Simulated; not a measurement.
## The vacancy V_N in AlN (F-43m) at charge +3

How does the lattice of AlN (F-43m) respond to V_N at charge +3, and which states lie at the filling edge? The model is a cell of 54 host atoms with 1 N taken out.

Method: plane-wave PAW DFT, r2SCAN; relaxation and single points of a defect supercell at fixed charge in a uniform background.

## 1. The structure

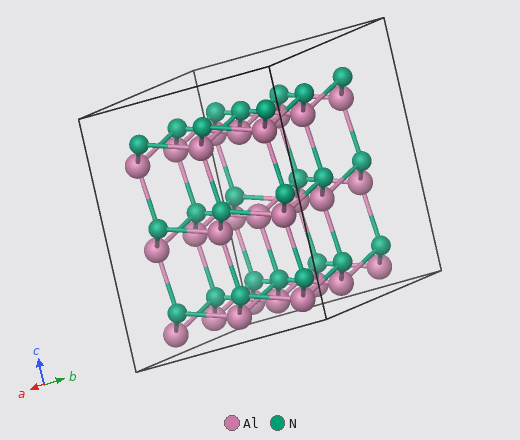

Start, viewed slightly off an axis; aluminium pink, nitrogen teal.

The cell holds 53 atoms: 27 Al and 26 N. Its edges and angles: a = 8.991 Å, b = 8.991 Å, c = 8.991 Å, α = 60.0°, β = 60.0°, γ = 60.0°. It derives from AlN (space group F-43m). Nearest the centre at fractional (0.417, 0.417, 0.417): Al32 at 1.84 Å, Al28 at 1.84 Å, Al27 at 1.84 Å, Al44 at 1.84 Å, N24 at 3.00 Å, N16 at 3.00 Å, N10 at 3.00 Å, N12 at 3.00 Å. The cell carries charge +3.

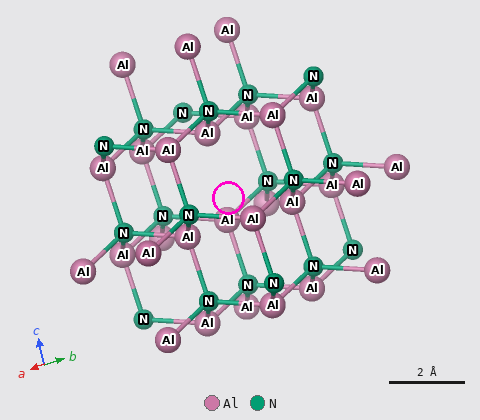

The atoms within 5 Å of the centre. A ring marks the centre wherever it is empty.

Coordinates:

```xyz
53
Lattice="0.0000 6.3576 6.3576 6.3576 0.0000 6.3576 6.3576 6.3576 0.0000" Properties=species:S:1:pos:R:3 pbc="T T T"
Al    0.0000    0.0000    0.0000
N     1.0596    1.0596    1.0596
Al    2.1192    2.1192    0.0000
N     3.1788    3.1788    1.0596
Al    4.2384    4.2384    0.0000
N     5.2980    5.2980    1.0596
Al    2.1192    0.0000    2.1192
N     3.1788    1.0596    3.1788
Al    4.2384    2.1192    2.1192
N     5.2980    3.1788    3.1788
Al    6.3576    4.2384    2.1192
N     7.4172    5.2980    3.1788
Al    4.2384    0.0000    4.2384
N     5.2980    1.0596    5.2980
Al    6.3576    2.1192    4.2384
N     7.4172    3.1788    5.2980
Al    8.4768    4.2384    4.2384
N     9.5363    5.2980    5.2980
Al    0.0000    2.1192    2.1192
N     1.0596    3.1788    3.1788
Al    2.1192    4.2384    2.1192
N     3.1788    5.2980    3.1788
Al    4.2384    6.3576    2.1192
N     5.2980    7.4172    3.1788
Al    2.1192    2.1192    4.2384
N     3.1788    3.1788    5.2980
Al    4.2384    4.2384    4.2384
Al    6.3576    6.3576    4.2384
N     7.4172    7.4172    5.2980
Al    4.2384    2.1192    6.3576
N     5.2980    3.1788    7.4172
Al    6.3576    4.2384    6.3576
N     7.4172    5.2980    7.4172
Al    8.4768    6.3576    6.3576
N     9.5363    7.4172    7.4172
Al    0.0000    4.2384    4.2384
N     1.0596    5.2980    5.2980
Al    2.1192    6.3576    4.2384
N     3.1788    7.4172    5.2980
Al    4.2384    8.4768    4.2384
N     5.2980    9.5363    5.2980
Al    2.1192    4.2384    6.3576
N     3.1788    5.2980    7.4172
Al    4.2384    6.3576    6.3576
N     5.2980    7.4172    7.4172
Al    6.3576    8.4768    6.3576
N     7.4172    9.5363    7.4172
Al    4.2384    4.2384    8.4768
N     5.2980    5.2980    9.5363
Al    6.3576    6.3576    8.4768
N     7.4172    7.4172    9.5363
Al    8.4768    8.4768    8.4768
N     9.5363    9.5363    9.5363
```

Screening for the image-charge correction: ε∞ = 4.64, ε0 = 8.51, computed on the host (DFPT, PBEsol, on the r2SCAN cell), and a cell off the functional's own equilibrium shifts the ionic part.

The relaxed host is scaled by −3.0 % along all axes; the dielectric constants are those of the unstrained host.

The cell's shortest repeat is 9.0 Å.

The run is spin-polarised, with the moment locked to 2 μB.

## 2. Relaxing the atoms, r2SCAN

Random displacements of about 0.05 Å break the site symmetry at the start, so that the relaxation can reach a distorted minimum if there is one. Forces are taken at one point at (¼, ¼, ¼). The cell holds 3 electrons fewer than the neutral one, with a uniform background that keeps it neutral on the whole. The moment is locked at 2 μB to get this spin state; other moments, where tried, are runs of their own.

File qp3_M2.relax/input.yaml:

```yaml
crystal:
  lattice:
    - [0.0, 2.11918806, 2.11918806]
    - [2.11918806, 0.0, 2.11918806]
    - [2.11918806, 2.11918806, 0.0]
  atoms:
    - { symbol: Al, position: [0.0, 0.0, 0.0] }
    - { symbol: "N", position: [0.25, 0.25, 0.25] }
  supercell: [3, 3, 3]
  defects: [{ vacancy: 27 }]
total_charge: 3
basis:
  ecutwfc: 500
  xc_grid: 2
hamiltonian:
  xc: r2scan
  pseudopotentials: { kind: paw, paw: { folder: soft_1 } }
kpoints:
  mp_grid: { grid: [1, 1, 1], shift: [0.25, 0.25, 0.25] }
magnetization:
  spin_polarized: true
  initial_magnetization: 2
  spin_locking: { lock_magnetization: hard }
scf:
  occupations: { method: fixed }
  max_iter: 100
output:
  forces: true
  charged_corrections: { epsilon: 4.64, static_epsilon: 8.51 }
relax:
  f_tol: 0.02
  max_steps: 80
  random_displacement: { amplitude: 0.05, seed: 7207 }
checkpoint:
  write: "../qp3_M2.relax.run"
  compress: false
  write_wavefunctions: true
  write_every: 100000
```

Started as:

```sh
$ dft run input.yaml --threads 4 --pin off --max-ram 7536MiB --backend cpu --events-out ev --progress --plain --runs-dir out
```

Numbers of over 12 decimals in the logs are rounded to 6 here.

What it wrote:

```text
[... repeated set-up lines and file paths are left out, and long positions are rounded to six places ...]
Warning: This run holds its total moment fixed (magnetization.spin_locking.lock_magnetization: hard) and mixes its density by anderson or broyden (scf.mixing.algorithm, typed or taken by auto). [...]
Engine: dft, aarch64-unknown-linux-gnu
Pseudopotentials: kind: paw
Pseudopotential: Al, paw, valence charge 3, recommended cutoff 500 eV (meta_gga), soft_1/Al.paw
Pseudopotential: N, paw, valence charge 5, recommended cutoff 500 eV (meta_gga), soft_1/N.paw
Functional definition: r2SCAN
  parameter k0 = 0.174
  parameter k1 = 0.065
  parameter a1 = 4.9479
  exchange = r2scan_x(k0 = k0, k1 = k1, a1 = a1)
  correlation = r2scan_c
Crystal: 53 atoms, lattice volume = 513.928 Å³
Basis set: ecut = 500 eV, 13107 PW (Γ), exchange–correlation on 144×144×144 points (8 copies of the dense FFT grid, shifted against one another)
Bands: 158, of which v1, the nominal top of the filled ones, is band 104 counted from 1 (103 counted from 0)
Symmetry: 1 space group operations
k-points: 1
Non-local potential: Al, projectors of the file, l = 0: 2, l = 1: 2, l = 2: 1
Non-local potential: N, projectors of the file, l = 0: 2, l = 1: 2, l = 2: 1
PAW form: soft (Blöchl's): semilocal exchange-correlation on the pseudo side does not see the compensation charge
PAW frozen core: Al, regenerated for the run's functional (the file was generated under x = pbe(κ = 0.804, μ = 0.219515), c = pbe(β = 0.066725))
PAW frozen core: N, regenerated for the run's functional (the file was generated under x = pbe(κ = 0.804, μ = 0.219515), c = pbe(β = 0.066725))
PAW one-centre angular grid: Al, 302 points (default); XC on 160 Gauss nodes
PAW one-centre angular grid: N, 302 points (default); XC on 160 Gauss nodes
Initial density: superposition of atomic densities (chi_scale 0.1, normalization cell, long waves kept (reshape's long-wave potential 0.17 eV rms))
Starting moments: Σ|m| = 2 μB on 53 of 53 sites
Initial wavefunctions: pseudopotential atomic-orbital guess
Functional: x = r2scan, c = r2scan; τ floored in thin density (d = 2e-4 eV/Å³)
SCF iter   1: F=—  HF=-24738.380991 eV  |F-HF|=—  |Δ(HF+E_count)|=         —  Δρ=8.24e-2 (↑8.24e-2 ↓8.21e-2)  dr2=1.69e2  dr2_τ=4.55e0  dr2_m=1.32e-1  M=2.000 μB ∫|m|=2.003 μB  β_m=1.20  ethr=3.10e-3  ⟨swp⟩=4.0  Hψ=1032  notcnv=0  defer=102
preconditioner: auto → Resta (q_TF=auto, 2.346 Å⁻¹)  ε∞=3.2  [insulator: Δε(μ)=0.026 eV  Ē_g=15.923 eV  n_scr=112 (ndim 8)  ℏωp=23.6 eV  f_vac=0.000  ε∞_Penn≈3.2]
spin=Collinear: Resta preconditioning applied to the charge; magnetization (m = ρ↑ − ρ↓) channel mixes plain (no charge-response kernel on spin).
SCF iter   2: F=—  HF=-24703.172201 eV  |F-HF|=—  |Δ(HF+E_count)|=    3.52e1  Δρ=4.19e-2 (↑4.19e-2 ↓4.12e-2)  dr2=4.54e1  dr2_τ=3.75e-1  dr2_m=1.41e-2  M=2.000 μB ∫|m|=2.143 μB  β_m=1.20  ethr=3.10e-3  ⟨swp⟩=3.0  Hψ=556  notcnv=0  defer=103  κ⁻¹=1.0e0(r=1)
SCF iter   3: F=—  HF=-24695.746023 eV  |F-HF|=—  |Δ(HF+E_count)|=    7.43e0  Δρ=1.92e-2 (↑1.89e-2 ↓1.92e-2)  dr2=4.51e0  dr2_τ=5.20e-2  dr2_m=1.40e-2  M=2.000 μB ∫|m|=2.167 μB  β_m=1.20  ethr=3.10e-3  ⟨swp⟩=3.0  Hψ=501  notcnv=0  defer=103  κ⁻¹=6.1e-2(r=2)
SCF iter   4: F=—  HF=-24696.267499 eV  |F-HF|=—  |Δ(HF+E_count)|=   5.21e-1  Δρ=1.52e-2 (↑1.31e-2 ↓1.52e-2)  dr2=2.78e0  dr2_τ=3.41e-2  dr2_m=8.46e-2  M=2.000 μB ∫|m|=2.267 μB  β_m=1.20  ethr=2.17e-3  ⟨swp⟩=2.0  Hψ=338  notcnv=0  defer=103  κ⁻¹=1.9e-2(r=3)
SCF iter   5: F=—  HF=-24696.577906 eV  |F-HF|=—  |Δ(HF+E_count)|=   3.10e-1  Δρ=1.11e-2 (↑1.02e-2 ↓1.11e-2)  dr2=1.77e0  dr2_τ=1.71e-2  dr2_m=1.06e-2  M=2.000 μB ∫|m|=2.254 μB  β_m=1.20  ethr=1.34e-3  ⟨swp⟩=2.5  Hψ=299  notcnv=0  defer=104  κ⁻¹=2.4e-3(r=4)
SCF iter   6: F=—  HF=-24696.595499 eV  |F-HF|=—  |Δ(HF+E_count)|=   1.76e-2  Δρ=4.45e-3 (↑3.89e-3 ↓4.45e-3)  dr2=3.05e-1  dr2_τ=3.42e-3  dr2_m=9.56e-3  M=2.000 μB ∫|m|=2.278 μB  β_m=1.20  ethr=8.49e-4  ⟨swp⟩=2.5  Hψ=437  notcnv=0  defer=104  κ⁻¹=6.4e-4(r=5)
SCF iter   7: F=—  HF=-24696.615530 eV  |F-HF|=—  |Δ(HF+E_count)|=   2.00e-2  Δρ=2.22e-3 (↑2.03e-3 ↓2.22e-3)  dr2=6.78e-2  dr2_τ=1.84e-3  dr2_m=7.28e-3  M=2.000 μB ∫|m|=2.244 μB  β_m=1.20  ethr=1.47e-4  ⟨swp⟩=2.5  Hψ=438  notcnv=0  defer=104  κ⁻¹=6.3e-4(r=6)
SCF iter   8: F=—  HF=-24696.630175 eV  |F-HF|=—  |Δ(HF+E_count)|=   1.46e-2  Δρ=1.38e-3 (↑1.04e-3 ↓1.38e-3)  dr2=3.18e-2  dr2_τ=4.19e-4  dr2_m=1.80e-3  M=2.000 μB ∫|m|=2.224 μB  β_m=1.20  ethr=3.26e-5  ⟨swp⟩=2.5  Hψ=408  notcnv=0  defer=104  κ⁻¹=2.9e-4(r=7)
SCF iter   9: F=—  HF=-24696.631484 eV  |F-HF|=—  |Δ(HF+E_count)|=   1.31e-3  Δρ=7.27e-4 (↑6.03e-4 ↓7.27e-4)  dr2=9.62e-3  dr2_τ=1.10e-4  dr2_m=2.87e-4  M=2.000 μB ∫|m|=2.219 μB  β_m=1.20  ethr=1.53e-5  ⟨swp⟩=2.0  Hψ=390  notcnv=0  defer=104  κ⁻¹=6.8e-5(r=8)
SCF iter  10: F=—  HF=-24696.632146 eV  |F-HF|=—  |Δ(HF+E_count)|=   6.62e-4  Δρ=6.01e-4 (↑3.66e-4 ↓6.01e-4)  dr2=4.72e-3  dr2_τ=7.70e-5  dr2_m=2.83e-4  M=2.000 μB ∫|m|=2.219 μB  β_m=1.20  ethr=4.62e-6  ⟨swp⟩=2.5  Hψ=493  notcnv=0  defer=104  κ⁻¹=8.1e-5(r=8)
SCF iter  11: F=—  HF=-24696.632354 eV  |F-HF|=—  |Δ(HF+E_count)|=   2.07e-4  Δρ=3.04e-4 (↑2.14e-4 ↓3.04e-4)  dr2=1.17e-3  dr2_τ=1.67e-5  dr2_m=7.34e-5  M=2.000 μB ∫|m|=2.217 μB  β_m=1.20  ethr=2.27e-6  ⟨swp⟩=2.5  Hψ=380  notcnv=0  defer=104  κ⁻¹=1.9e-4(r=8)
SCF iter  12: F=—  HF=-24696.632522 eV  |F-HF|=—  |Δ(HF+E_count)|=   1.68e-4  Δρ=2.22e-4 (↑1.20e-4 ↓2.22e-4)  dr2=6.49e-4  dr2_τ=1.10e-5  dr2_m=4.50e-5  M=2.000 μB ∫|m|=2.218 μB  β_m=1.20  ethr=5.64e-7  ⟨swp⟩=2.5  Hψ=385  notcnv=0  defer=104  κ⁻¹=1.7e-4(r=8)
SCF iter  13: F=—  HF=-24696.632566 eV  |F-HF|=—  |Δ(HF+E_count)|=   4.39e-5  Δρ=1.02e-4 (↑7.02e-5 ↓1.02e-4)  dr2=1.40e-4  dr2_τ=2.08e-6  dr2_m=7.41e-6  M=2.000 μB ∫|m|=2.218 μB  β_m=1.20  ethr=3.12e-7  ⟨swp⟩=2.0  Hψ=327  notcnv=0  defer=104  κ⁻¹=5.1e-5(r=8)
SCF iter  14: F=—  HF=-24696.632582 eV  |F-HF|=—  |Δ(HF+E_count)|=   1.69e-5  Δρ=4.45e-5 (↑3.77e-5 ↓4.45e-5)  dr2=2.52e-5  dr2_τ=3.97e-7  dr2_m=9.02e-7  M=2.000 μB ∫|m|=2.217 μB  β_m=1.20  ethr=6.72e-8  ⟨swp⟩=2.5  Hψ=397  notcnv=0  defer=104  κ⁻¹=5.9e-5(r=8)
SCF iter  15: F=—  HF=-24696.632588 eV  |F-HF|=—  |Δ(HF+E_count)|=   6.01e-6  Δρ=2.14e-5 (↑2.00e-5 ↓2.14e-5)  dr2=6.56e-6  dr2_τ=9.33e-8  dr2_m=1.38e-7  M=2.000 μB ∫|m|=2.217 μB  β_m=1.20  ethr=4.81e-9  ⟨swp⟩=3.0  Hψ=713  notcnv=0  κ⁻¹=1.1e-4(r=8)
SCF iter  16: F=—  HF=-24696.632591 eV  |F-HF|=—  |Δ(HF+E_count)|=   2.79e-6  Δρ=1.16e-5 (↑8.93e-6 ↓1.16e-5)  dr2=1.91e-6  dr2_τ=2.79e-8  dr2_m=8.13e-8  M=2.000 μB ∫|m|=2.217 μB  β_m=1.20  ethr=3.16e-9  ⟨swp⟩=3.0  Hψ=688  notcnv=0  κ⁻¹=2.1e-5(r=8)
[...]
relax step   3: F+E_penalty+E_count = -24698.85320545 eV  Δ(F+E_penalty+E_count) = -1.108e0 eV  max|allowed force component| = 3.912e-1 eV/Å  Δτ_max = 0.2000 Å  (16 SCF iters, dr2 threshold 6.82e-5 eV, accepted)
relax step   4: F+E_penalty+E_count = -24698.83129039 eV  Δ(F+E_penalty+E_count) = +2.192e-2 eV  max|allowed force component| = 5.058e-1 eV/Å  Δτ_max = 0.0989 Å  (10 SCF iters, dr2 threshold 2.14e-5 eV, rejected (line search))
relax step   5: F+E_penalty+E_count = -24698.73456638 eV  Δ(F+E_penalty+E_count) = +1.186e-1 eV  max|allowed force component| = 8.172e-1 eV/Å  Δτ_max = 0.0494 Å  (14 SCF iters, rejected (line search))
relax step   6: F+E_penalty+E_count = -24698.90727492 eV  Δ(F+E_penalty+E_count) = -5.407e-2 eV  max|allowed force component| = 1.483e-1 eV/Å  Δτ_max = 0.0243 Å  (15 SCF iters, accepted)
relax step   7: F+E_penalty+E_count = -24698.91448539 eV  Δ(F+E_penalty+E_count) = -7.210e-3 eV  max|allowed force component| = 6.206e-2 eV/Å  Δτ_max = 0.0278 Å  (10 SCF iters, dr2 threshold 3.08e-6 eV, accepted)
relax step   8: F+E_penalty+E_count = -24698.91629540 eV  Δ(F+E_penalty+E_count) = -1.810e-3 eV  max|allowed force component| = 6.368e-3 eV/Å  Δτ_max = 0.0057 Å  (10 SCF iters, dr2 threshold 5.53e-7 eV, accepted)
iter 1 solved again at ethr=3.86e-12 eV; its pass at ethr=3.10e-3 eV (dr2=8.03e-9 eV) is discarded
SCF iter   1: F=—  HF=-24698.916295 eV  |F-HF|=—  |Δ(HF+E_count)|=         —  Δρ=8.14e-7 (↑8.14e-7 ↓8.03e-7)  dr2=8.14e-9  dr2_τ=1.77e-10  dr2_m=5.29e-10  M=2.000 μB ∫|m|=2.195 μB  β_m=1.20  ethr=3.86e-12  ⟨swp⟩=1.0  Hψ=746  notcnv=0  defer=94
SCF iter   2: F=-24698.916295 eV  HF=-24698.916295 eV  |F-HF|=1.64e-9  |Δ(HF+E_count)|=   1.84e-9  Δρ=6.05e-7 (↑5.30e-7 ↓6.05e-7)  dr2=4.84e-9  dr2_τ=4.96e-11  dr2_m=8.31e-11  M=2.000 μB ∫|m|=2.195 μB  ethr=3.86e-12  ⟨swp⟩=1.0  Hψ=612  notcnv=0
SCF 9 converged in 2 iterations: F = -24698.916295 eV  dr2 = 4.84e-9
relax step   9: F+E_penalty+E_count = -24698.91629540 eV  Δ(F+E_penalty+E_count) = -1.142e-9 eV  max|allowed force component| = 6.404e-3 eV/Å  Δτ_max = 0.0000 Å  (2 SCF iters, accepted)
NSCF: frozen V_eff on 1 k-points
the band table was solved once a step of the walk had ended and its energy, with any forces and stress, was formed, with the checks that follow a solve (1876 applications of the Hamiltonian). They found nothing against the state; [...]
iter 1 solved again at ethr=2.33e-12 eV; its pass at ethr=3.10e-3 eV (dr2=4.85e-9 eV) is discarded
SCF iter   1: F=—  HF=-24698.916295 eV  |F-HF|=—  |Δ(HF+E_count)|=         —  Δρ=6.05e-7 (↑5.30e-7 ↓6.05e-7)  dr2=4.83e-9  dr2_τ=4.96e-11  dr2_m=8.34e-11  M=2.000 μB ∫|m|=2.195 μB  β_m=1.20  ethr=2.33e-12  ⟨swp⟩=1.0  Hψ=880  notcnv=0
SCF iter   2: F=-24698.916295 eV  HF=-24698.916295 eV  |F-HF|=1.26e-9  |Δ(HF+E_count)|=   1.11e-9  Δρ=4.18e-7 (↑4.05e-7 ↓4.18e-7)  dr2=2.63e-9  dr2_τ=2.17e-11  dr2_m=3.90e-12  M=2.000 μB ∫|m|=2.195 μB  ethr=2.32e-12  ⟨swp⟩=2.0  Hψ=525  notcnv=0
SCF 10 converged in 2 iterations: F = -24698.916295 eV  dr2 = 2.63e-9
NSCF: frozen V_eff on 1 k-points
the band table was solved once a step of the walk had ended and its energy, with any forces and stress, was formed, with the checks that follow a solve (1251 applications of the Hamiltonian). They found nothing against the state; [...]
SCF converged after 2 iterations
Stability not checked: this state was not tested for a lower state beside it, because the mixer in use, unlike msr1, does not test its closes by its own steps (another_mixer; see scf.mixing.algorithm and scf.lower_state_search)
Magnetization: 2.0000 μB (105.0000 up, 103.0000 down)
Absolute magnetization: 2.2024 μB (∫|ρ↑−ρ↓|, with the PAW one-centre terms)
Spin contamination: 0.0056 ħ² per cell (⟨S²⟩ above its minimum at these occupations)
Per-site moments (μB) at R_I (Å): [(0.001054, 0.754620), (0.015682, 0.754977), (0.00201789, 0.755113), [... 50 left out ...]
Free energy (F): -24698.916295 eV
Harris-Foulkes:  -24698.916295 eV  (|F-HF|=1.26e-9)
Internal energy: -24698.916295 eV  (E = F + TS)
E sigma→0 (E₀):  -24698.916295 eV
Fermi energy:    7.528958 (↑ 7.480664, ↓ 7.528958) eV
--- Per-component energies (eV) ---
  E_band       = 436.473759
  E_kinetic    = 4190.702542
  E_local      = -5547.641013  (includes V_loc(G=0)·N_el)
  E_nonlocal   = 1161.581716
  E_hartree    = 2110.988352
  E_xc         = -2539.177383
  E_vxc        = -3093.702190  (∫ρ·V_xc dr)
  E_paw        = -16219.684786  (= ΣΔE_a)
  E_vpaw       = -659.819541  (= ΣTr[D̂ρ^β])
  E_aug_tail   = -0.000076  (compensation charges beyond the density's cutoff)
  E_vtau       = 163.375535  (kinetic-family band-sum trace: ∫τ·v_τ [+ j·A + Jᵃ·Aᵃ] dr)
  E_ewald      = -7853.294045
  E_core_change = -2.391603  (= ΣΔE_core)
  E_smearing   = -0.000000  (= −TS)
  E_closure    = 0.000000  (closes the sum)
  E_deformation_potential = 55.890680  (in the stress; not in F)
  Σ components = -24698.916295   (vs F -24698.916295, Δ=0.00e0)
--- Forces (eV/Å), atoms counted from 1 ---
  atom   1  Al    -0.00632132     0.00040099     0.00026537
  atom   2  N     -0.00117119    -0.00220704    -0.00343771
  [... 7 atoms left out ...]
  atom  10  N      0.00286976    -0.00113415    -0.00083428
  [... 11 atoms left out ...]
  atom  22  N      0.00048186    -0.00089850    -0.00136060
  [... 3 atoms left out ...]
  atom  26  N      0.00136979    -0.00065021    -0.00344461
  atom  27  Al    -0.00395557    -0.00298721    -0.00355769
  atom  28  Al    -0.00117492     0.00064901     0.00446863
  [... 2 atoms left out ...]
  atom  31  N      0.00124860    -0.00366123    -0.00147263
  atom  32  Al    -0.00044971    -0.00329553     0.00253241
  [... 6 atoms left out ...]
  atom  39  N     -0.00098003     0.00009464     0.00051892
  [... 3 atoms left out ...]
  atom  43  N     -0.00346515    -0.00102010     0.00062554
  atom  44  Al     0.00299593    -0.00195088    -0.00262982
  [... 9 atoms left out ...]
  max |Σ_I F_I| component: 6.08e-3 eV/Å
--- Charged-cell corrections in eV (Makov–Payne, q = +3.000 e, ε = 8.510) ---
  F (periodic)     = -24698.916295  (uncorrected; the corrections below are reported, never added to it)
  E_corr1          = +2.745619  (monopole, q²α_M/2εL)
  F Makov-Payne    = -24696.170676  (F + E_corr1; no measured alignment; for a localised charge, not one spread in a band: unchecked)
  no potential alignment in this run, which stands beside a crystal: run the host's input off dft write-host-input, and read the two finished runs by dft place-levels (neither reads a slab, a wire or a sheet, whose cell leaves a vacuum)
--- Band table (eV) ---
  k-point 0 ↑: bands = ["-8.5812", "-7.7884", "-7.4027", "-7.3929", [... 150 left out ...] "19.5117", "19.5143", "19.9256", "19.9479"]
  k-point 0 ↓: bands = ["-8.5178", "-7.7243", "-7.3381", "-7.3312", [... 150 left out ...] "19.5272", "19.5292", "19.9970", "20.0087"]
--- Relaxed structure (9 steps of the walk, 7 accepted, 0 SCFs on fresh bases) ---
  F+E_penalty+E_count = -24698.91629540 eV   max|allowed force component| = 6.404e-3 eV/Å
  atoms:
    - { symbol: Al, position: [-0.000283, 0.000671, 0.000164] }
    - { symbol: N, position: [0.083417, 0.083960, 0.083486] }
    [... 7 atoms left out ...]
    - { symbol: N, position: [0.083976, 0.417960, 0.417471] }
    [... 11 atoms left out ...]
    - { symbol: N, position: [0.417712, 0.084040, 0.417363] }
    [... 3 atoms left out ...]
    - { symbol: N, position: [0.417685, 0.417932, 0.083494] }
    - { symbol: Al, position: [0.326733, 0.326864, 0.326320] }
    - { symbol: Al, position: [0.326395, 0.325854, 0.687494] }
    [... 2 atoms left out ...]
    - { symbol: N, position: [0.418028, 0.748354, 0.082684] }
    - { symbol: Al, position: [0.326495, 0.687793, 0.325498] }
    [... 6 atoms left out ...]
    - { symbol: N, position: [0.747840, 0.083645, 0.417685] }
    [... 3 atoms left out ...]
    - { symbol: N, position: [0.747779, 0.418146, 0.083256] }
    - { symbol: Al, position: [0.686479, 0.326718, 0.326313] }
    [... 9 atoms left out ...]
```

It took 2.9 min on 4 threads of Arm Neoverse V2, shared host; peak memory 1.7 GiB; 11 min of CPU time.

(Continued in part 2 of 2.)

[Logs are printed without paths, hosts, clocks, repeated set-up lines and the standing remarks that a program may print on its own settings, such as how far it seeks lower states.]

[Hosts, paths, dates, database ids (printed as entryN), source tags and the programs' standing remarks are cut or masked in the printed files.]

[A defect's name tells the site on which it was built; relaxed atoms can leave that site.]

[For some hosts the program warned that the k-mesh of the response run may be too coarse for force constants and the static dielectric constant; such warnings are not shown here.]
